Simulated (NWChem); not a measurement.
**CO (carbon monoxide): TPSSh/6-311++G(2d,2p)**

What is the vertical ionisation energy of CO (carbon monoxide) at TPSSh/6-311++G(2d,2p)? 

The calculation is run with NWChem 7.3.0.

3 further runs of the same task are left out: 3 set aside as unsound or not needed.

**What was measured.**

From NIST CCCBDB, for the gas: vertical ionisation energy 14.01 eV; dipole moment 0.11 D.

How close the calculation comes is told below.

## (1) Starting point

CO has 2 atoms, charge 0, and is taken as a singlet. SMILES: `[C-]#[O+]`. The shape is that of a PBE0-D4/def2-TZVP optimisation.

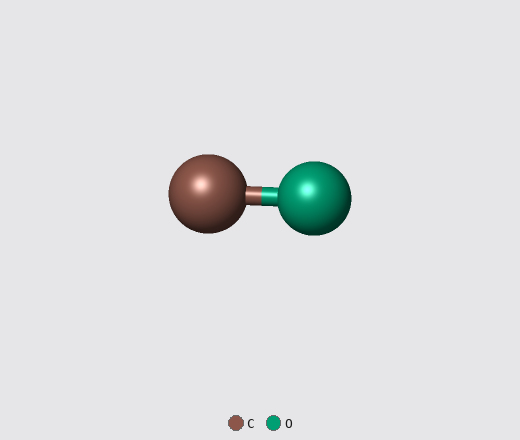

Viewed from a chosen angle; carbon brown, oxygen teal.

## (2) A single-point energy at TPSSh/6-311++G(2d,2p)

co.nw reads:

```
start co
title "CO"
memory 2200 mb
geometry units angstrom noautosym nocenter noautoz
   C      0.479900    -0.155100     0.247200
   O     -0.479900     0.155100    -0.247200
end
basis spherical bse
   C library "6-311++G(2d,2p)"
   O library "6-311++G(2d,2p)"
end
dft
   xc xctpssh
   grid fine
   convergence energy 1e-08
   maxiter 100
   mulliken
   noprint "final vectors analysis"
end
task dft energy
```

Run with:

```bash
$ nwchem co.nw > co.out
```

What it wrote:

```text
[...]
          Wavefunction type:  closed shell.
          No. of atoms     :     2
          No. of electrons :    14
[...]
          Charge           :     0
          Spin multiplicity:     1
[...]
          AO basis - number of functions:    54
[...]
              XC Information
              --------------
                  TPSS hybrid Method XC Functional
                     Hartree-Fock (Exact) Exchange  0.100
                  TPSS metaGGA Exchange Functional  0.900
             TPSS03 metaGGA Correlation Functional  1.000
[...]
 d= 0,ls=0.0,diis     1   -113.2989321881 -1.36D+02  1.37D-02  4.55D-01     0.4
[...]
 d= 0,ls=0.0,diis     7   -113.3488945138 -3.03D-09  8.06D-07  1.18D-09     1.7
         Total DFT energy =     -113.348894513833
      One electron energy =     -198.537064266707
           Coulomb energy =       76.485438995439
    Exchange-Corr. energy =      -13.909054173619
 Nuclear repulsion energy =       22.611784931054
[...]
      Total Density - Mulliken Population Analysis
     ---------------------------------------------
    Atom       Charge   Shell Charges
 -----------   ------   -------------------------------------------------------
    1 C    6     5.99   1.11  0.88  0.53  0.94  1.06  0.93  0.33  0.09  0.02  0.03  0.05
    2 O    8     8.01   1.08  0.91  0.96  1.05  2.01  0.82  1.22 -0.05 -0.03  0.00  0.03
[...]
```

It took 2.3 s on 1 thread of Intel Xeon Platinum 8488C (Sapphire Rapids), shared host; peak memory 0.1 GiB.

## (3) The doublet cation, same level

co.xyz reads:

```xyz
2
CO energy
C      0.479900    -0.155100     0.247200
O     -0.479900     0.155100    -0.247200
```

co.nw reads:

```
start co
title "CO energy"
memory stack 880 mb heap 220 mb global 1100 mb
charge 1

geometry units angstrom noautosym nocenter noautoz
 load format xyz co.xyz
end

basis spherical bse
 * library "6-311++G(2d,2p)"
end

dft
 xc xctpssh
 mult 2
 grid fine
 convergence energy 1e-08
 iterations 100
 mulliken
 noprint "final vectors analysis"
end

task dft
```

Run with:

```bash
$ nwchem co.nw > co.out
```

What it wrote:

```text
[...]
          Wavefunction type:  spin polarized.
          No. of atoms     :     2
          No. of electrons :    13
[...]
          Charge           :     1
          Spin multiplicity:     2
[...]
          AO basis - number of functions:    54
[...]
              XC Information
              --------------
                  TPSS hybrid Method XC Functional
                     Hartree-Fock (Exact) Exchange  0.100
                  TPSS metaGGA Exchange Functional  0.900
             TPSS03 metaGGA Correlation Functional  1.000
[...]
 d= 0,ls=0.0,diis     1   -112.4677030768 -1.35D+02  1.91D-02  9.95D-01     0.5
[...]
 d= 0,ls=0.0,diis    12   -112.8365710422 -6.41D-11  4.37D-08  2.01D-11     4.0
[...]
         Total DFT energy =     -112.836571042182
      One electron energy =     -192.790721129858
           Coulomb energy =       70.898993313004
    Exchange-Corr. energy =      -13.556628156381
 Nuclear repulsion energy =       22.611784931054
[...]
      Total Density - Mulliken Population Analysis
     ---------------------------------------------
    Atom       Charge   Shell Charges
 -----------   ------   -------------------------------------------------------
    1 C    6     5.29   1.11  0.88  0.54  0.87  1.10  0.44  0.23  0.02  0.02  0.03  0.05
    2 O    8     7.71   1.09  0.91  0.92  1.10  1.94  0.80  1.04 -0.06 -0.07  0.01  0.04
[...]
      <S2> =      0.7710 (Exact =     0.7500)
[...]
```

Wall time 4.8 s (1 thread of Intel Xeon Platinum 8488C (Sapphire Rapids), shared host); peak memory 0.1 GiB.

## (4) What came out

At TPSSh/6-311++G(2d,2p):

| quantity | value |
| --- | --- |
| singlet CO: total energy | -113.34889 Eh |
| singlet CO: dipole moment | 0.16 D |
| doublet cation: total energy | -112.83657 Eh |
| doublet cation: ⟨S²⟩ | 0.771 |
| vertical ionisation energy (to the doublet cation) | 13.941 eV |

**Reading.** Removing an electron at fixed nuclei costs 13.94 eV (1345 kJ/mol). The measured vertical value is 14.01 eV (NIST CCCBDB): this level is 0.07 eV (0.5 %) too low. At TPSSh/6-311++G(2d,2p): The measured dipole moment is 0.11 D (NIST CCCBDB); the computed value is 0.05 D (49 %) too high.
